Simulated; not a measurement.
# Cyclo-(H2SiS)2 (Si2H4S2): a few steps of dynamics

Aim: follow cyclo-(H2SiS)2 (Si2H4S2) for 15 steps with a Nosé-Hoover thermostat (700 K) and see how far bonds stretch and how energy moves between motion and potential.

The runs use an electronic-structure code, Gaussian basis; PBE/6-31G*.

### Step 1. Structure used throughout

The structure was relaxed beforehand with PBE0-D4/def2-SVP.

8 atoms, charge 0, spin multiplicity 1.

Atoms are counted from 1 here; the program's logs count them from 0.

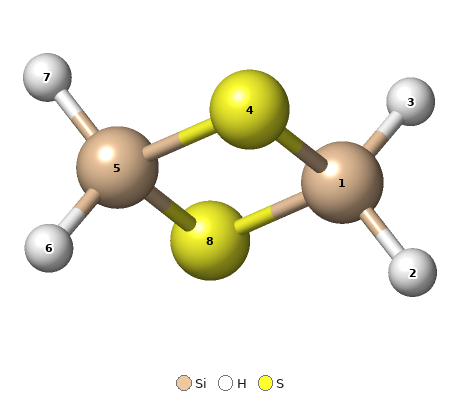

The geometry (silicon light orange, hydrogen white, sulfur yellow); atoms are numbered from 1 in the order of the file.

Geometry (Å):

```
Si   -0.0392   -0.6677   -1.2326
H    -1.1463   -0.5854   -2.2264
H     1.0218   -1.5728   -1.7574
S    -0.7371   -1.2759    0.7144
Si    0.0388    0.6676    1.2326
H    -1.0203    1.5735    1.7597
H     1.1477    0.5839    2.2244
S     0.7346    1.2767   -0.7147
```

### Step 2. Dynamics

The input, in.yaml:

```yaml
crystal:
  periodic: [false, false, false]
  atoms:
    - {symbol: Si, position_ang: [-0.039177, -0.667667, -1.232573]}
    - {symbol: H, position_ang: [-1.146292, -0.585398, -2.226372]}
    - {symbol: H, position_ang: [1.021755, -1.572757, -1.757377]}
    - {symbol: S, position_ang: [-0.737053, -1.275870, 0.714354]}
    - {symbol: Si, position_ang: [0.038792, 0.667561, 1.232647]}
    - {symbol: H, position_ang: [-1.020262, 1.573538, 1.759652]}
    - {symbol: H, position_ang: [1.147656, 0.583882, 2.224410]}
    - {symbol: S, position_ang: [0.734580, 1.276721, -0.714743]}
basis:
  gaussian: {orbitals: "6-31G*"}
hamiltonian: {xc: {name: PBE}}
md: {timestep: 0.5 fs, n_steps: 15, ensemble: nvt_nose_hoover, temperature: 700, initial_velocities: maxwell_boltzmann, seed: 496}
scf: {omitted_lower_state_checks: [starts]}
```

Run with:

```console
$ dft run in.yaml --threads 4 --pin off --events-out ev --progress --plain --max-ram 3916MiB
```

Standard output, cut to the lines that bear on the results:

```text
Functional definition: PBE
  name "PBE"
  cite "Perdew, Burke & Ernzerhof, Phys. Rev. Lett. 77, 3865 (1996) doi:10.1103/PhysRevLett.77.3865"
  parent pbe
[...]
1008 factors; their error is unknown
[...]
mean field -37474.20499721 eV, -1377.1516327192 hartree, gradient 7.1e-6 eV, S^2 0.000000; 0 other end points of the search recorded, 0 dependent functions left out
[...]
reference -37474.20503483 eV, -1377.1516341014 hartree; 32, 32 occupied and 52, 52 virtual orbitals, 1008 factors
md step     0: t =     0.00 fs  T =   700.0 K  F+E_penalty+E_count = -37474.20499721 eV  E_kin = 0.542892 eV  conserved = -37473.66210522 eV  (23 SCF iters)
[...]
md step     4: t =     2.00 fs  T =   610.3 K  F+E_penalty+E_count = -37474.13501666 eV  E_kin = 0.473360 eV  conserved = -37473.66166086 eV  (28 SCF iters)
[...]
md step     8: t =     4.00 fs  T =   427.9 K  F+E_penalty+E_count = -37473.99296098 eV  E_kin = 0.331882 eV  conserved = -37473.66112835 eV  (28 SCF iters)
[...]
md step    12: t =     6.00 fs  T =   314.3 K  F+E_penalty+E_count = -37473.90466916 eV  E_kin = 0.243759 eV  conserved = -37473.66107565 eV  (29 SCF iters)
[...]
md step    14: t =     7.00 fs  T =   295.6 K  F+E_penalty+E_count = -37473.89027103 eV  E_kin = 0.229250 eV  conserved = -37473.66127447 eV  (29 SCF iters)
[...]
md step    15: t =     7.50 fs  T =   290.7 K  F+E_penalty+E_count = -37473.88659415 eV  E_kin = 0.225483 eV  conserved = -37473.66141620 eV  (12 SCF iters)
Total energy: -37473.88663221 eV, -1377.1399330209 hartree
Atom 0 at    -0.059212    -0.673953    -1.230433 Å, force     0.570214     0.192482    -0.625378 eV/Å
Atom 1 at    -1.239290    -0.799208    -2.169736 Å, force     0.301384     0.205981     0.025958 eV/Å
Atom 2 at     1.136457    -1.449016    -1.732515 Å, force    -0.359197    -0.122292    -0.030410 eV/Å
Atom 3 at    -0.727711    -1.256934     0.695258 Å, force    -0.359812    -0.894780     0.985474 eV/Å
Atom 4 at     0.050891     0.642884     1.228744 Å, force    -0.467189     2.182124     0.883949 eV/Å
Atom 5 at    -1.007409     1.728943     1.599489 Å, force     0.241754    -0.938050    -0.078452 eV/Å
Atom 6 at     1.063058     0.913045     2.354857 Å, force    -0.134370    -0.717886    -0.475324 eV/Å
Atom 7 at     0.733763     1.272505    -0.695730 Å, force     0.207216     0.092420    -0.685816 eV/Å
Dipole moment:    -0.016400    -0.143414    -0.043133 e Å
Checks for a lower state left out: starts
```

It took 15 s on 4 threads of Arm Neoverse V1, shared host.

### Step 3. The trajectory

Step by step, with energies from the first frame:

| time (fs) | T (K) | potential (meV) | conserved (meV) | Si5–H6 (Å) |
| --- | --- | --- | --- | --- |
| 0.0 | 700 | 0.0 | 0.00 | 1.490 |
| 0.5 | 696 | 2.9 | 0.04 | 1.511 |
| 1.0 | 679 | 16.7 | 0.14 | 1.532 |
| 1.5 | 649 | 39.8 | 0.28 | 1.552 |
| 2.0 | 610 | 70.0 | 0.44 | 1.570 |
| 2.5 | 566 | 104.7 | 0.61 | 1.586 |
| 3.0 | 519 | 141.5 | 0.75 | 1.598 |
| 3.5 | 472 | 178.0 | 0.88 | 1.608 |
| 4.0 | 428 | 212.0 | 0.98 | 1.614 |
| 4.5 | 389 | 242.1 | 1.04 | 1.617 |
| 5.0 | 357 | 267.1 | 1.08 | 1.616 |
| 5.5 | 332 | 286.5 | 1.07 | 1.612 |
| 6.0 | 314 | 300.3 | 1.03 | 1.604 |
| 6.5 | 303 | 309.3 | 0.95 | 1.592 |
| 7.0 | 296 | 314.7 | 0.83 | 1.578 |
| 7.5 | 291 | 318.4 | 0.69 | 1.561 |

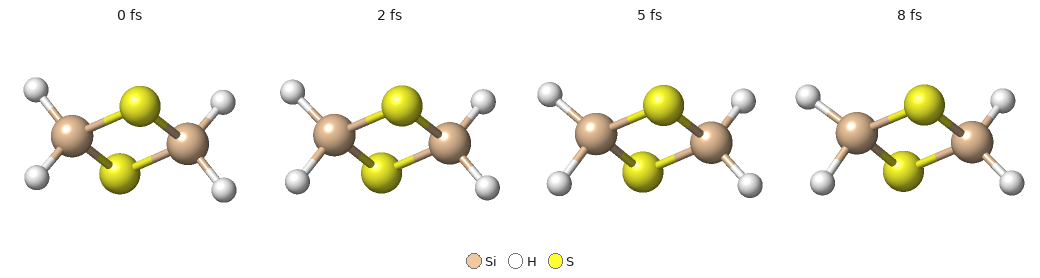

Four frames; sticks are those of the first frame.

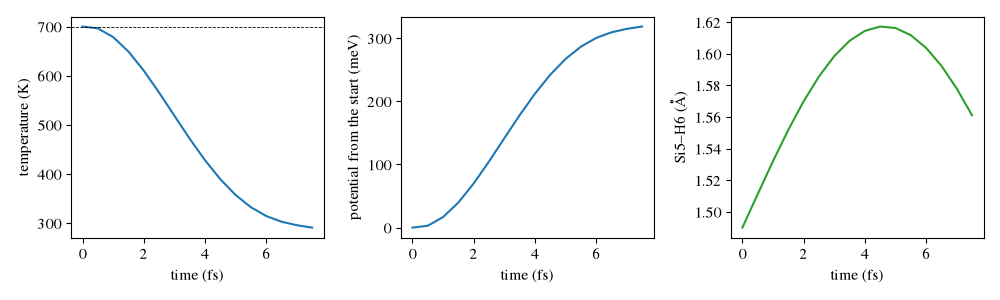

Temperature (the set value dashed), potential energy and the bond that swings most.

Positions (Å) and forces (eV/Å) at 7.5 fs:

```xyz
8

Si   -0.059   -0.674   -1.230    0.570    0.192   -0.625
H    -1.239   -0.799   -2.170    0.301    0.206    0.026
H     1.136   -1.449   -1.733   -0.359   -0.122   -0.030
S    -0.728   -1.257    0.695   -0.360   -0.895    0.985
Si    0.051    0.643    1.229   -0.467    2.182    0.884
H    -1.007    1.729    1.599    0.242   -0.938   -0.078
H     1.063    0.913    2.355   -0.134   -0.718   -0.475
S     0.734    1.273   -0.696    0.207    0.092   -0.686
```

### Step 4. Summary of results

```
                              quantity                          value
                                length             15 steps of 0.5 fs
     temperature, first and last frame                     700, 291 K
              temperature, second half  mean 339 K, from 291 to 428 K
                swing of the potential                        318 meV
largest change of the conserved energy                       1.08 meV
                       range of Si5–H6               1.490 to 1.617 Å
```

From 700 K at the start the temperature swings between 291 and 700 K: with 8 atoms it has no steady value yet; energy flows between kinetic and potential parts, and any thermostat adds or takes heat. The conserved energy moves by 1.08 meV, 0.3 % of the potential's swing, so the step is short enough for this stretch. Si5–H6 swings most, by 0.13 Å; no bond breaks. A run of 8 fs gives no averages.
